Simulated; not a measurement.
C₄H₃: geometry relaxation

C₄H₃, multiplicity 2, computed with UKS PBE0-D4/def2-TZVP.

Figures and captions count atoms from 1; the log counts them from 0 in places.

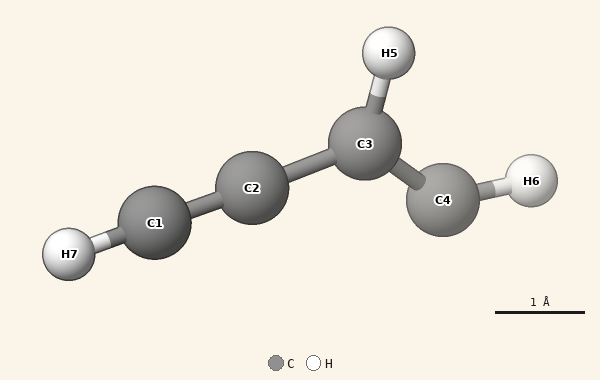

Figure 1. The input geometry (ball-and-stick view, seen at a tilt; atoms are numbered from 1 in the order of the input).

Key numbers:

| quantity | value |
| --- | --- |
| outcome | converged |
| total energy | −4188.1287 eV |
| mean-field energy | −4188.0399 eV |
| dispersion energy | −0.0887 eV |
| ⟨S²⟩ | 0.772 |
| SCF solution under orbital rotations | stable |
| largest force (length of the vector) at the end | 0.001 eV/Å |
| dipole moment | 0.87 D |
| hardware | 2 threads of Intel Xeon @ 2.50GHz, 11 GiB of memory available, shared host |
| wall time | 35 s (CPU time 67 s) |
| peak memory | 0.29 GiB |

Input file:
```yaml
crystal:
  periodic: [false, false, false]
  atoms:
    - {symbol: C, position_ang: [0.133631, -2.192932, 1.340310]}
    - {symbol: C, position_ang: [0.262242, -1.113650, 0.773794]}
    - {symbol: C, position_ang: [0.460080, 0.142091, 0.128403]}
    - {symbol: C, position_ang: [-0.470263, 0.854699, -0.509322]}
    - {symbol: H, position_ang: [1.497890, 0.548719, 0.170011]}
    - {symbol: H, position_ang: [-0.504529, 1.809952, -1.048786]}
    - {symbol: H, position_ang: [0.008848, -3.145103, 1.836946]}
basis:
  gaussian: {orbitals: def2-TZVP}
magnetization: {spin_polarized: true, initial_magnetization: 1}
hamiltonian: {xc: pbe0, dispersion: d4}
relax: {f_tol: 0.005, max_steps: 200}
```

Launch command:
```bash
dft run in.yaml --threads 2 --pin off --events-out ev --progress --plain --max-ram 4352MiB
```

What the program printed:
```
Functional definition: PBE0
  name "PBE0"
  cite "Adamo & Barone, J. Chem. Phys. 110, 6158 (1999) doi:10.1063/1.478522"
  cite "Perdew, Burke & Ernzerhof, Phys. Rev. Lett. 77, 3865 (1996) doi:10.1103/PhysRevLett.77.3865"
  parent pbe
  parameter a = 0.25
  parameter kappa = 0.804
  parameter beta = 0.06672455060314922
  exchange = (1 - a)*pbe_x(kappa = kappa, mu = beta*pi^2/3) + a*exact_x
  correlation = pbe_c(beta = beta)
852 factors; their error is unknown
mean field evaluation 1: about -4182.5004 eV, gradient 3.3e1 eV
mean field evaluation 2: about -4182.1824 eV, gradient 3.3e1 eV
mean field evaluation 4: about -4187.9260 eV, gradient 2.9e0 eV
mean field evaluation 8: about -4187.9720 eV, gradient 2.0e-1 eV
mean field evaluation 16: about -4187.9796 eV, gradient 3.0e-3 eV
mean field -4187.97955026 eV, -153.9054097577 hartree, gradient 4.4e-5 eV, S^2 0.776563; 0 other end points of the search recorded, 0 dependent functions left out
the calculation of the forces begins
reference -4187.97957807 eV, -153.9054107796 hartree; 14, 13 occupied and 128, 129 virtual orbitals, 852 factors
relax step   1: F+E_penalty+E_count = -4188.06756606 eV  Δ(F+E_penalty+E_count) = +0.000e0 eV  max|allowed force component| = 1.662e0 eV/Å  Δτ_max = 0.0000 Å  (40 SCF iters, accepted)
these checks for a lower state are left out or cut short: starts, cluster_reference, orbital_swaps, neighbouring_geometries, increment
852 factors; their error is unknown
mean field -4188.03789973 eV, -153.9075540609 hartree, gradient 2.6e-5 eV, S^2 0.772705; 0 other end points of the search recorded, 0 dependent functions left out
the calculation of the forces begins
reference -4188.03792735 eV, -153.9075550760 hartree; 14, 13 occupied and 128, 129 virtual orbitals, 852 factors
relax step   2: F+E_penalty+E_count = -4188.12652747 eV  Δ(F+E_penalty+E_count) = -5.896e-2 eV  max|allowed force component| = 2.201e-1 eV/Å  Δτ_max = 0.0390 Å  (44 SCF iters, accepted)
these checks for a lower state are left out or cut short: starts, cluster_reference, orbital_swaps, neighbouring_geometries, increment
852 factors; their error is unknown
mean field evaluation 32: about -4188.0336 eV, gradient 9.8e-3 eV
mean field -4188.03816113 eV, -153.9075636673 hartree, gradient 2.5e-5 eV, S^2 0.772063; 0 other end points of the search recorded, 0 dependent functions left out
the calculation of the forces begins
reference -4188.03818871 eV, -153.9075646807 hartree; 14, 13 occupied and 128, 129 virtual orbitals, 852 factors
relax step   3: F+E_penalty+E_count = -4188.12687945 eV  Δ(F+E_penalty+E_count) = -3.520e-4 eV  max|allowed force component| = 1.620e-1 eV/Å  Δτ_max = 0.0218 Å  (43 SCF iters, accepted)
these checks for a lower state are left out or cut short: starts, cluster_reference, orbital_swaps, neighbouring_geometries, increment
852 factors; their error is unknown
mean field -4188.03974723 eV, -153.9076219554 hartree, gradient 1.2e-5 eV, S^2 0.771945; 0 other end points of the search recorded, 0 dependent functions left out
the calculation of the forces begins
reference -4188.03977480 eV, -153.9076229688 hartree; 14, 13 occupied and 128, 129 virtual orbitals, 852 factors
relax step   4: F+E_penalty+E_count = -4188.12847723 eV  Δ(F+E_penalty+E_count) = -1.598e-3 eV  max|allowed force component| = 3.379e-2 eV/Å  Δτ_max = 0.0198 Å  (42 SCF iters, accepted)
these checks for a lower state are left out or cut short: starts, cluster_reference, orbital_swaps, neighbouring_geometries, increment
852 factors; their error is unknown
mean field -4188.03985359 eV, -153.9076258641 hartree, gradient 1.3e-5 eV, S^2 0.772041; 0 other end points of the search recorded, 0 dependent functions left out
the calculation of the forces begins
reference -4188.03988117 eV, -153.9076268777 hartree; 14, 13 occupied and 128, 129 virtual orbitals, 852 factors
relax step   5: F+E_penalty+E_count = -4188.12856965 eV  Δ(F+E_penalty+E_count) = -9.243e-5 eV  max|allowed force component| = 2.066e-2 eV/Å  Δτ_max = 0.0020 Å  (44 SCF iters, accepted)
these checks for a lower state are left out or cut short: starts, cluster_reference, orbital_swaps, neighbouring_geometries, increment
852 factors; their error is unknown
mean field -4188.03989537 eV, -153.9076273994 hartree, gradient 1.1e-5 eV, S^2 0.772064; 0 other end points of the search recorded, 0 dependent functions left out
the calculation of the forces begins
reference -4188.03992296 eV, -153.9076284134 hartree; 14, 13 occupied and 128, 129 virtual orbitals, 852 factors
relax step   6: F+E_penalty+E_count = -4188.12863599 eV  Δ(F+E_penalty+E_count) = -6.633e-5 eV  max|allowed force component| = 2.641e-2 eV/Å  Δτ_max = 0.0070 Å  (43 SCF iters, accepted)
these checks for a lower state are left out or cut short: starts, cluster_reference, orbital_swaps, neighbouring_geometries, increment
852 factors; their error is unknown
mean field evaluation 64: about -4188.0399 eV, gradient 1.2e-5 eV
mean field -4188.03991809 eV, -153.9076282342 hartree, gradient 1.2e-5 eV, S^2 0.772009; 0 other end points of the search recorded, 0 dependent functions left out
the calculation of the forces begins
reference -4188.03994568 eV, -153.9076292483 hartree; 14, 13 occupied and 128, 129 virtual orbitals, 852 factors
relax step   7: F+E_penalty+E_count = -4188.12864702 eV  Δ(F+E_penalty+E_count) = -1.103e-5 eV  max|allowed force component| = 6.080e-3 eV/Å  Δτ_max = 0.0006 Å  (45 SCF iters, accepted)
these checks for a lower state are left out or cut short: starts, cluster_reference, orbital_swaps, neighbouring_geometries, increment
852 factors; their error is unknown
mean field -4188.03991650 eV, -153.9076281758 hartree, gradient 1.3e-5 eV, S^2 0.772025; 0 other end points of the search recorded, 0 dependent functions left out
the calculation of the forces begins
reference -4188.03994409 eV, -153.9076291898 hartree; 14, 13 occupied and 128, 129 virtual orbitals, 852 factors
relax step   8: F+E_penalty+E_count = -4188.12864790 eV  Δ(F+E_penalty+E_count) = -8.822e-7 eV  max|allowed force component| = 5.799e-4 eV/Å  Δτ_max = 0.0002 Å  (45 SCF iters, accepted)
852 factors; their error is unknown
mean field evaluation 96: about -4188.0399 eV, gradient 1.2e-3 eV
```

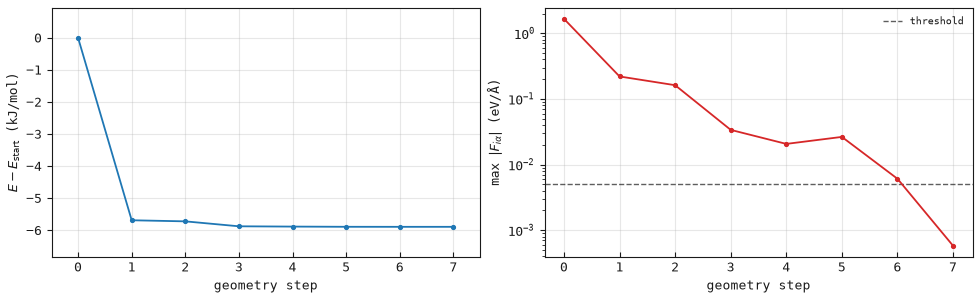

Figure 2. Progress of the relaxation, step by step (the first geometry is step 0 here and step 1 in the log).

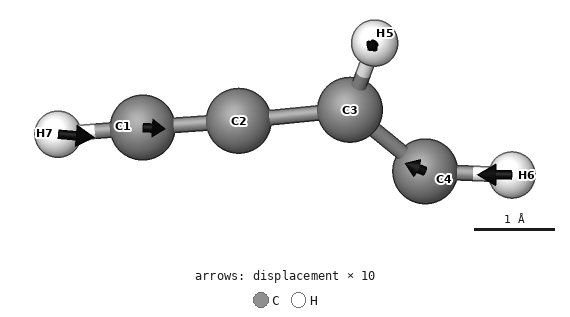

Figure 3. The starting structure with the displacements as black arrows, magnified 10 times (ball-and-stick view, seen at a tilt). The two geometries are laid on each other by the best rigid fit. The atom that moves furthest after the best rigid fit is H7 (0.047 Å). Largest moves by element: H 0.047 Å, C 0.030 Å. Among the contacts that change: C1–C2 1.226 → 1.202 Å, C3–H5 1.115 → 1.095 Å, C3–C4 1.334 → 1.314 Å, C4–H6 1.098 → 1.079 Å. Over 7 geometry steps the energy falls by 5.89 kJ/mol. The largest force component goes from 1.7 to 0.00058 eV/Å. (Atoms are counted from 1 in the order of the input.)

```
mean field -4188.03991650 eV, -153.9076281758 hartree, gradient 1.3e-5 eV, S^2 0.772025; 1 other end points of the search recorded, 0 dependent functions left out
the calculation of the forces begins
reference -4188.03994409 eV, -153.9076291898 hartree; 14, 13 occupied and 128, 129 virtual orbitals, 852 factors
Total energy: -4188.12867549 eV, -153.9108900088 hartree
Atom 0 at     0.131987    -2.167325     1.325653 Å, force     0.000098     0.000287    -0.000154 eV/Å
Atom 1 at     0.261702    -1.108638     0.771075 Å, force    -0.000072    -0.000384     0.000244 eV/Å
Atom 2 at     0.467123     0.140545     0.130270 Å, force    -0.000481     0.000282    -0.000262 eV/Å
Atom 3 at    -0.458223     0.833320    -0.494132 Å, force     0.000279    -0.000580     0.000299 eV/Å
Atom 4 at     1.485845     0.539710     0.172223 Å, force     0.000242     0.000270    -0.000108 eV/Å
Atom 5 at    -0.505234     1.770733    -1.027117 Å, force     0.000062     0.000129     0.000008 eV/Å
Atom 6 at     0.004699    -3.104569     1.813384 Å, force    -0.000129    -0.000003    -0.000027 eV/Å
Dipole moment:     0.122972     0.126210    -0.038291 e Å
```

Trajectory as extended XYZ (Å, eV, eV/Å), 8 frames, from step=1 to step=8:
```
7
Properties=species:S:1:pos:R:3:forces:R:3 step=1 energy=-4188.06757
C     0.1336   -2.1929    1.3403    0.1841   1.4877  -0.7801
C     0.2622   -1.1137    0.7738   -0.2841  -1.6617   0.8555
C     0.4601    0.1421    0.1284   -0.1526   0.5723  -0.3700
C    -0.4703    0.8547   -0.5093    0.7220  -0.1864   0.2948
H     1.4979    0.5487    0.1700   -0.6013  -0.2307  -0.0233
H    -0.5045    1.8100   -1.0488    0.0573  -0.5422   0.3158
H     0.0088   -3.1451    1.8369    0.0747   0.5610  -0.2927
7
Properties=species:S:1:pos:R:3:forces:R:3 step=2 energy=-4188.12653
C     0.1333   -2.1702    1.3278   -0.0137  -0.1449   0.0754
C     0.2607   -1.1127    0.7707   -0.0243   0.0419  -0.0409
C     0.4614    0.1358    0.1270    0.0130   0.2201  -0.0758
C    -0.4632    0.8372   -0.4981    0.1767  -0.0320   0.0504
H     1.4836    0.5419    0.1728   -0.1693  -0.0793  -0.0159
H    -0.4972    1.7818   -1.0287    0.0003  -0.1408   0.0770
H     0.0092   -3.1100    1.8198    0.0173   0.1350  -0.0702
7
Properties=species:S:1:pos:R:3:forces:R:3 step=3 energy=-4188.12688
C     0.1329   -2.1685    1.3257    0.0026  -0.0099   0.0074
C     0.2587   -1.1063    0.7776   -0.0276   0.0388   0.0411
C     0.4583    0.1473    0.1453    0.0701  -0.0502  -0.1620
C    -0.4608    0.8354   -0.4936   -0.0054   0.0148   0.0510
H     1.4826    0.5357    0.1627   -0.0231   0.0176   0.0581
H    -0.4943    1.7689   -1.0344   -0.0139   0.0053  -0.0009
H     0.0105   -3.1087    1.8080   -0.0027  -0.0165   0.0053
7
Properties=species:S:1:pos:R:3:forces:R:3 step=4 energy=-4188.12848
C     0.1325   -2.1678    1.3263    0.0036  -0.0047   0.0022
C     0.2605   -1.1100    0.7705   -0.0078   0.0146  -0.0163
C     0.4632    0.1381    0.1284    0.0338   0.0192   0.0187
C    -0.4598    0.8338   -0.4952   -0.0170  -0.0064  -0.0064
H     1.4806    0.5408    0.1714    0.0067  -0.0108   0.0004
H    -0.4973    1.7728   -1.0249   -0.0135   0.0196  -0.0153
H     0.0082   -3.1039    1.8149   -0.0058  -0.0315   0.0167
7
Properties=species:S:1:pos:R:3:forces:R:3 step=5 energy=-4188.12857
C     0.1324   -2.1681    1.3264    0.0043   0.0046  -0.0025
C     0.2606   -1.1096    0.7711   -0.0121  -0.0073   0.0017
C     0.4635    0.1392    0.1299    0.0189   0.0207  -0.0061
C    -0.4598    0.8342   -0.4952    0.0039  -0.0048   0.0037
H     1.4818    0.5403    0.1709   -0.0033  -0.0090   0.0039
H    -0.4985    1.7731   -1.0265   -0.0097  -0.0002  -0.0027
H     0.0078   -3.1053    1.8147   -0.0020  -0.0039   0.0020
7
Properties=species:S:1:pos:R:3:forces:R:3 step=6 energy=-4188.12864
C     0.1318   -2.1670    1.3255    0.0006   0.0012  -0.0006
C     0.2613   -1.1083    0.7708    0.0001  -0.0264   0.0149
C     0.4671    0.1402    0.1305    0.0007   0.0256  -0.0141
C    -0.4582    0.8331   -0.4940    0.0023   0.0028  -0.0011
H     1.4859    0.5396    0.1723   -0.0027  -0.0020   0.0004
H    -0.5051    1.7706   -1.0270    0.0000  -0.0023   0.0014
H     0.0051   -3.1043    1.8133   -0.0009   0.0011  -0.0008
7
Properties=species:S:1:pos:R:3:forces:R:3 step=7 energy=-4188.12865
C     0.1320   -2.1674    1.3257    0.0001  -0.0002   0.0001
C     0.2616   -1.1087    0.7711    0.0010   0.0061  -0.0032
C     0.4671    0.1406    0.1302    0.0021  -0.0043   0.0029
C    -0.4581    0.8335   -0.4942   -0.0031  -0.0007  -0.0003
H     1.4859    0.5396    0.1723   -0.0007  -0.0004   0.0000
H    -0.5054    1.7708   -1.0272    0.0010   0.0004   0.0000
H     0.0048   -3.1046    1.8135   -0.0004  -0.0009   0.0004
7
Properties=species:S:1:pos:R:3:forces:R:3 step=8 energy=-4188.12865
C     0.1320   -2.1673    1.3257    0.0001   0.0003  -0.0002
C     0.2617   -1.1086    0.7711   -0.0001  -0.0004   0.0002
C     0.4671    0.1405    0.1303   -0.0005   0.0003  -0.0003
C    -0.4582    0.8333   -0.4941    0.0003  -0.0006   0.0003
H     1.4858    0.5397    0.1722    0.0002   0.0003  -0.0001
H    -0.5052    1.7707   -1.0271    0.0001   0.0001   0.0000
H     0.0047   -3.1046    1.8134   -0.0001   0.0000   0.0000
```
